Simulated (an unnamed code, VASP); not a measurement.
## Cross-check of MnPt3 between VASP and the unnamed code

Wanted: the spread between two codes on one cell, functional and k mesh.

Main program and level: unnamed code; plane waves, with VASP 6.6.1 beside it; relaxation of cell and atoms at r2SCAN.

### 1. The starting structure

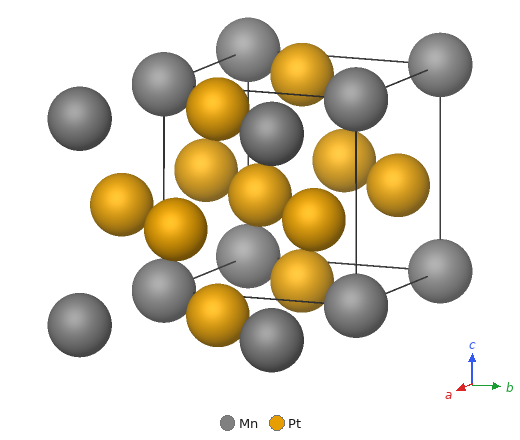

The starting structure, seen slightly off an axis (manganese grey, platinum orange). 2×1×1 cells are drawn. Some periodic images of atoms are drawn too.

### 2. The unnamed code: relaxation of cell and atoms, r2SCAN

The unnamed code runs on its default PAW (the set named soft_2) files.

The relaxed volume is the usual yardstick between codes: its relative difference is about their pressure difference at one cell divided by the bulk modulus.

input.yaml

```yaml
crystal:
  lattice:
    - [3.9, 0.0, 0.0]
    - [0.0, 3.9, 0.0]
    - [0.0, 0.0, 3.9]
  atoms:
    - { symbol: Mn, position: [0.0, 0.0, 0.0], spin: 4.0 }
    - { symbol: Pt, position: [0.0, 0.5, 0.5] }
    - { symbol: Pt, position: [0.5, 0.0, 0.5] }
    - { symbol: Pt, position: [0.5, 0.5, 0.0] }
hamiltonian:
  xc: r2scan
  pseudopotentials: { kind: paw }
magnetization:
  spin_polarized: true
kpoints:
  mp_grid: { grid: [5, 5, 5] }
scf:
  occupations: { method: fermi_dirac, width: 0.05 }
relax:
  f_tol: 0.01
  max_steps: 60
  cell: { stress_tol: 0.05 }
output:
  forces: true
  stress: true
  write_density: true
  write_potential: true
  elf: true
  volumetric_format: npy
```

Run with:

```
dft run input.yaml --threads 4 --pin off --max-ram 9216MiB --backend cpu --events-out ev --progress --plain --runs-dir out
```

Numbers of over 12 decimals in the logs are rounded to 6 here.

The program printed:

```text
Engine: dft, aarch64-unknown-linux-gnu
Pseudopotentials: kind: paw
Pseudopotential: Mn, paw, valence charge 15, recommended cutoff 500 eV (meta_gga), Mn.paw
Pseudopotential: Pt, paw, valence charge 18, recommended cutoff 500 eV (meta_gga), Pt.paw
Functional definition: r2SCAN
  parameter k0 = 0.174
  parameter k1 = 0.065
  parameter a1 = 4.9479
  exchange = r2scan_x(k0 = k0, k1 = k1, a1 = a1)
  correlation = r2scan_c
Crystal: 4 atoms, lattice volume = 59.319 Å³
Basis set: ecut = 500 eV, 1503 PW (Γ), exchange–correlation on 120×120×120 points (64 copies of the dense FFT grid, shifted against one another)
Bands: 44, of which v1, the nominal top of the filled ones, is band 35 counted from 1 (34 counted from 0)
Symmetry: 48 space group operations
Space group: Pm-3m (ITA 221), of the structure as read, at distance tolerance 3.9e-5 Å
Magnetic group: BNS 221.92 (UNI 1594), of the structure as read, at distance tolerance 3.9e-5 Å
k-points: 10 of 125
Non-local potential: Mn, projectors of the file, l = 0: 3, l = 1: 2, l = 2: 3, l = 3: 1
Non-local potential: Pt, projectors of the file, l = 0: 3, l = 1: 2, l = 2: 2, l = 3: 1
PAW form: soft (Blöchl's): semilocal exchange-correlation on the pseudo side does not see the compensation charge
PAW frozen core: Mn, regenerated for the run's functional (the file was generated under x = pbe(κ = 0.804, μ = 0.219515), c = pbe(β = 0.066725))
PAW frozen core: Pt, regenerated for the run's functional (the file was generated under x = pbe(κ = 0.804, μ = 0.219515), c = pbe(β = 0.066725))
PAW one-centre angular grid: Mn, 590 points (default); XC on 160 Gauss nodes
PAW one-centre angular grid: Pt, 590 points (default); XC on 160 Gauss nodes
Initial density: superposition of atomic densities (chi_scale 0.1, normalization cell, long waves kept (reshape's long-wave potential 0.00 eV rms))
Starting moments: Σ|m| = 4 μB on 1 of 4 sites
Initial wavefunctions: pseudopotential atomic-orbital guess
Functional: x = r2scan, c = r2scan; τ floored in thin density (d = 2e-4 eV/Å³)
SCF iter   1: F=—  HF=-41518.206061 eV  |F-HF|=—  |Δ(HF+E_count)|=         —  Δρ=8.58e-2 (↑8.58e-2 ↓7.77e-2)  dr2=2.07e1  dr2_τ=1.61e-1  dr2_m=2.58e-1  M=4.322 μB ∫|m|=4.441 μB  β_m=1.00  ethr=3.10e-3  ⟨swp⟩=6.2  Hψ=2915  notcnv=0  defer=1
Mixer restart at iter 1: flushing history
preconditioner: auto → Resta (q_TF=auto, 2.798 Å⁻¹)  ε∞=12.2  [insulator: Δε(μ)=0.310 eV  Ē_g=8.777 eV  σ=0.050 eV  W_gap=0.56  n_scr=26 (ndim 8)  ℏωp=29.3 eV  f_vac=0.000  D(μ)=2.68/eV (n_scr^D=26)  ε∞_Penn≈12.2]
spin=Collinear: Resta preconditioning applied to the charge; magnetization (m = ρ↑ − ρ↓) channel mixes plain (no charge-response kernel on spin).
SCF iter   2: F=—  HF=-41516.703193 eV  |F-HF|=—  |Δ(HF+E_count)|=    1.50e0  Δρ=4.03e-2 (↑3.78e-2 ↓4.03e-2)  dr2=5.46e0  dr2_τ=4.83e-2  dr2_m=3.78e-3  M=4.328 μB ∫|m|=4.603 μB  β_m=1.00  ethr=3.10e-3  ⟨swp⟩=3.1  Hψ=1743  notcnv=0  defer=45  κ⁻¹=1.0e0(r=1)
preconditioner: auto → Kerker (q_TF=auto, 2.798 Å⁻¹)  [metal: Δε(μ)=0.006 eV  Ē_g=8.918 eV  σ=0.050 eV  W_gap=0.03  n_scr=26 (ndim 8)  ℏωp=29.3 eV  f_vac=0.000  D(μ)=3.12/eV (n_scr^D=26)]
spin=Collinear: Kerker preconditioning applied to the charge; magnetization (m = ρ↑ − ρ↓) channel mixes plain (no charge-response kernel on spin).
SCF iter   3: F=—  HF=-41516.299908 eV  |F-HF|=—  |Δ(HF+E_count)|=   4.03e-1  Δρ=1.28e-2 (↑1.28e-2 ↓1.20e-2)  dr2=2.91e-1  dr2_τ=5.28e-3  dr2_m=3.74e-3  M=4.473 μB ∫|m|=4.801 μB  β_m=1.00  ethr=3.10e-3  ⟨swp⟩=2.5  Hψ=1524  notcnv=0  defer=49  κ⁻¹=3.7e-2(r=2)
SCF iter   4: F=—  HF=-41516.311960 eV  |F-HF|=—  |Δ(HF+E_count)|=         —  Δρ=1.12e-2 (↑7.03e-3 ↓1.12e-2)  dr2=7.54e-2  dr2_τ=3.40e-3  dr2_m=1.63e-2  M=4.689 μB ∫|m|=4.971 μB  β_m=1.00  ethr=4.22e-4  ⟨swp⟩=2.1  Hψ=1363  notcnv=0  defer=53
Mixer restart at iter 4: flushing history
SCF iter   5: F=—  HF=-41516.331154 eV  |F-HF|=—  |Δ(HF+E_count)|=   1.92e-2  Δρ=6.22e-3 (↑5.10e-3 ↓6.22e-3)  dr2=4.51e-2  dr2_τ=1.16e-3  dr2_m=1.07e-3  M=4.749 μB ∫|m|=5.022 μB  β_m=1.00  ethr=1.09e-4  ⟨swp⟩=2.0  Hψ=1104  notcnv=0  defer=53  κ⁻¹=1.0e0(r=1)
SCF iter   6: F=—  HF=-41516.362905 eV  |F-HF|=—  |Δ(HF+E_count)|=   3.18e-2  Δρ=2.82e-3 (↑2.65e-3 ↓2.82e-3)  dr2=1.32e-2  dr2_τ=2.36e-4  dr2_m=8.18e-5  M=4.821 μB ∫|m|=5.094 μB  β_m=1.00  ethr=6.53e-5  ⟨swp⟩=2.0  Hψ=1547  notcnv=0  defer=53  κ⁻¹=1.6e-1(r=2)
SCF iter   7: F=—  HF=-41516.379985 eV  |F-HF|=—  |Δ(HF+E_count)|=   1.71e-2  Δρ=1.09e-3 (↑1.09e-3 ↓8.49e-4)  dr2=2.00e-3  dr2_τ=2.17e-5  dr2_m=9.58e-5  M=4.874 μB ∫|m|=5.157 μB  β_m=1.00  ethr=1.92e-5  ⟨swp⟩=2.0  Hψ=1571  notcnv=0  defer=53  κ⁻¹=8.0e-3(r=3)
SCF iter   8: F=—  HF=-41516.380092 eV  |F-HF|=—  |Δ(HF+E_count)|=   1.07e-4  Δρ=9.89e-4 (↑9.89e-4 ↓8.04e-4)  dr2=1.81e-3  dr2_τ=1.74e-5  dr2_m=5.81e-5  M=4.872 μB ∫|m|=5.156 μB  β_m=1.00  ethr=2.90e-6  ⟨swp⟩=1.0  Hψ=888  notcnv=0  defer=53  κ⁻¹=2.3e-4(r=4)
SCF iter   9: F=—  HF=-41516.380739 eV  |F-HF|=—  |Δ(HF+E_count)|=         —  Δρ=4.21e-4 (↑4.06e-4 ↓4.21e-4)  dr2=4.27e-4  dr2_τ=1.60e-5  dr2_m=1.76e-5  M=4.851 μB ∫|m|=5.138 μB  β_m=1.00  ethr=2.62e-6  ⟨swp⟩=2.0  Hψ=1522  notcnv=0  defer=55
Mixer restart at iter 9: flushing history
[...]
SCF iter  18: F=—  HF=-41516.380815 eV  |F-HF|=—  |Δ(HF+E_count)|=   4.80e-6  Δρ=1.95e-5 (↑1.95e-5 ↓1.19e-5)  dr2=7.33e-8  dr2_τ=1.64e-8  dr2_m=1.24e-7  M=4.856 μB ∫|m|=5.141 μB  β_m=1.00  ethr=1.38e-10  ⟨swp⟩=3.0  Hψ=1908  notcnv=0  defer=55  κ⁻¹=6.3e-5(r=8)
SCF iter  19: F=—  HF=-41516.380816 eV  |F-HF|=—  |Δ(HF+E_count)|=   1.27e-6  Δρ=6.88e-6 (↑5.62e-6 ↓6.88e-6)  dr2=3.57e-8  dr2_τ=1.94e-9  dr2_m=1.27e-8  M=4.861 μB ∫|m|=5.146 μB  β_m=1.00  ethr=1.06e-10  ⟨swp⟩=3.3  Hψ=1936  notcnv=0  defer=55  κ⁻¹=1.1e-4(r=8)
SCF iter  20: F=-41516.380816 eV  HF=-41516.380816 eV  |F-HF|=1.52e-7  |Δ(HF+E_count)|=   1.59e-7  Δρ=1.03e-5 (↑9.57e-6 ↓1.03e-5)  dr2=3.58e-9  dr2_τ=7.14e-9  dr2_m=5.30e-8  M=4.861 μB ∫|m|=5.146 μB  ethr=5.17e-11  ⟨swp⟩=5.0  Hψ=5117  notcnv=0
SCF 1 converged in 20 iterations: F = -41516.380816 eV  dr2 = 3.58e-9
  greatest PAW one-centre occupation: 1.004 electrons in one spin orbital (limit 2), on the Mn atom at site 0 (counted from 0), in its partial waves of l = 1
relax step   1: F+E_penalty+E_count = -41516.38081596 eV  Δ(F+E_penalty+E_count) = +0.000e0 eV  max|allowed force component| = 2.745e-28 eV/Å  Δτ_max = 0.0000 Å  P = +2.812 GPa  Ω = 59.319 Å³  (20 SCF iters, dr2 threshold 1.00e-7 eV, accepted)
[...]
relax step   2: F+E_penalty+E_count = -41516.37623862 eV  Δ(F+E_penalty+E_count) = +4.577e-3 eV  max|allowed force component| = 1.488e-28 eV/Å  Δτ_max = 0.0000 Å  P = -3.318 GPa  Ω = 60.977 Å³  energy of the carried Pulay correction = -9.702e-4 eV  (13 SCF iters, dr2 threshold 4.00e-7 eV, rejected (line search))
[...]
relax step   3: F+E_penalty+E_count = -41516.38661882 eV  Δ(F+E_penalty+E_count) = -5.803e-3 eV  max|allowed force component| = 1.939e-29 eV/Å  Δτ_max = 0.0000 Å  P = -0.100 GPa  Ω = 60.068 Å³  energy of the carried Pulay correction = -4.417e-4 eV  (19 SCF iters, accepted)
[...]
relax step   4: F+E_penalty+E_count = -41516.38664273 eV  Δ(F+E_penalty+E_count) = -2.390e-5 eV  max|allowed force component| = 1.177e-29 eV/Å  Δτ_max = 0.0000 Å  P = -0.000 GPa  Ω = 60.041 Å³  energy of the carried Pulay correction = -4.261e-4 eV  (8 SCF iters, dr2 threshold 2.48e-8 eV, accepted)
[...]
relax step   5: F+E_penalty+E_count = -41516.38715391 eV  Δ(F+E_penalty+E_count) = -5.112e-4 eV  max|allowed force component| = 1.834e-29 eV/Å  Δτ_max = 0.0000 Å  P = +0.007 GPa  Ω = 60.041 Å³  stress off target by 6.57e-3 GPa  SCF on the basis re-selected at this cell (its energy is not comparable with the rows above)  (15 SCF iters)
basis re-selected at this cell: Δ(F+E_penalty+E_count) = -5.112e-4 eV, ΔP = +0.007 GPa vs the last step (what re-selecting the basis moved, of the pressure what is left beyond the Pulay correction that the steps carried, after the strain that the cell walked since its last selection, with what the two solves' SCF thresholds leave and, on support functions, any second-order correction that the steps lacked; it is no m [...]
SCF converged after 15 iterations
Stability not checked: this state was not tested for a lower state beside it, because the mixer in use, unlike msr1, does not test its closes by its own steps (another_mixer; see scf.mixing.algorithm and scf.lower_state_search)
Magnetization: 4.8915 μB (36.9458 up, 32.0542 down)
Absolute magnetization: 5.1801 μB (∫|ρ↑−ρ↓|, with the PAW one-centre terms)
Spin contamination: 0.2288 ħ² per cell (⟨S²⟩ above its minimum at these occupations)
Per-site moments (μB) at R_I (Å): [(4.122728, 1.142157), (0.263860, 1.142157), (0.263860, 1.142157), (0.263860, 1.142157)]
Free energy (F): -41516.387154 eV
Harris-Foulkes:  -41516.387154 eV  (|F-HF|=1.46e-11)
Internal energy: -41516.355249 eV  (E = F + TS)
E sigma→0 (E₀):  -41516.371201 eV
Entropy (-TS):   -0.031905 eV (-7.976 meV/atom)
Fermi energy:    20.867898 eV
--- Per-component energies (eV) ---
  E_band       = -721.689901
  E_kinetic    = 2215.495872
  E_local      = -6340.538537  (includes V_loc(G=0)·N_el)
  E_nonlocal   = 855.952664
  E_hartree    = 2431.114686
  E_xc         = -860.131539
  E_vxc        = -1174.681159  (∫ρ·V_xc dr)
  E_paw        = -29755.398611  (= ΣΔE_a)
  E_vpaw       = -1216.330470  (= ΣTr[D̂ρ^β])
  E_aug_tail   = 0.000450  (compensation charges beyond the density's cutoff)
  E_vtau       = 76.182039  (kinetic-family band-sum trace: ∫τ·v_τ [+ j·A + Jᵃ·Aᵃ] dr)
  E_ewald      = -10061.872708
  E_core_change = -0.977526  (= ΣΔE_core)
  E_smearing   = -0.031905  (= −TS)
  E_closure    = 0.000000  (closes the sum)
  Σ components = -41516.387154   (vs F -41516.387154, Δ=0.00e0)
--- Forces (eV/Å), atoms counted from 1 ---
  atom   1  Mn     0.00000000     0.00000000     0.00000000
  atom   2  Pt     0.00000000    -0.00000000    -0.00000000
  atom   3  Pt     0.00000000     0.00000000     0.00000000
  atom   4  Pt     0.00000000     0.00000000     0.00000000
  max |Σ_I F_I| component: 2.76e-29 eV/Å
--- Stress (GPa, compression-positive) ---
        0.006572      -0.000000       0.000000
       -0.000000       0.006572      -0.000000
        0.000000      -0.000000       0.006572
  P = ⅓ Tr σ = 0.0066 GPa (0.066 kbar)
--- Band table (eV; the first three rows and the last of 20) ---
  k-point 0 ↑: bands = [... 31 lower, 20.3154, 20.3154, 20.9435, 21.4138, 21.4138, 21.4138, 22.8483, 22.8483, ... 5 higher]
  k-point 1 ↑: bands = [... 31 lower, 20.0872, 20.3026, 20.3672, 20.3672, 20.5317, 20.8235, 21.4150, 24.8425, ... 5 higher]
  k-point 2 ↑: bands = [... 31 lower, 19.0847, 19.2223, 19.2223, 19.3431, 20.1001, 20.2851, 21.4169, 27.6121, ... 5 higher]
  k-point 9 ↓: bands = [... 31 lower, 20.7523, 21.3854, 22.3431, 22.3431, 23.5195, 23.5195, 24.3327, 24.3716, ... 5 higher]
--- Relaxed structure (4 steps of the walk, 3 accepted, 1 SCFs on fresh bases) ---
  F+E_penalty+E_count = -41516.38715391 eV   max|allowed force component| = 1.834e-29 eV/Å   (the final SCF, on the basis selected at the relaxed cell)
  cell:  # Å, volume = 60.0414 Å³
    - [3.915768, 0, 0]
    - [0, 3.915768, 0.0]
    - [0, 0.0, 3.915768]
  atoms:
    - { symbol: Mn, position: [0, 0, 0] }
    - { symbol: Pt, position: [0, 0.5, 0.5] }
    - { symbol: Pt, position: [0.5, 0, 0.5] }
    - { symbol: Pt, position: [0.5, 0.5, 0] }
```

The job ended after 18 s (4 threads of Arm Neoverse V1, shared host; peak memory 0.43 GiB).

(Continued in part 2 of 2.)

[Lines on the potential files, build, host, timing and source positions are cut from VASP's logs without a mark.]

[Logs are printed without paths, hosts, clocks, repeated set-up lines and the standing remarks that a program may print on its own settings, such as how far it seeks lower states.]

[Hosts, paths, dates, database ids (printed as entryN), source tags and the programs' standing remarks are cut or masked in the printed files.]
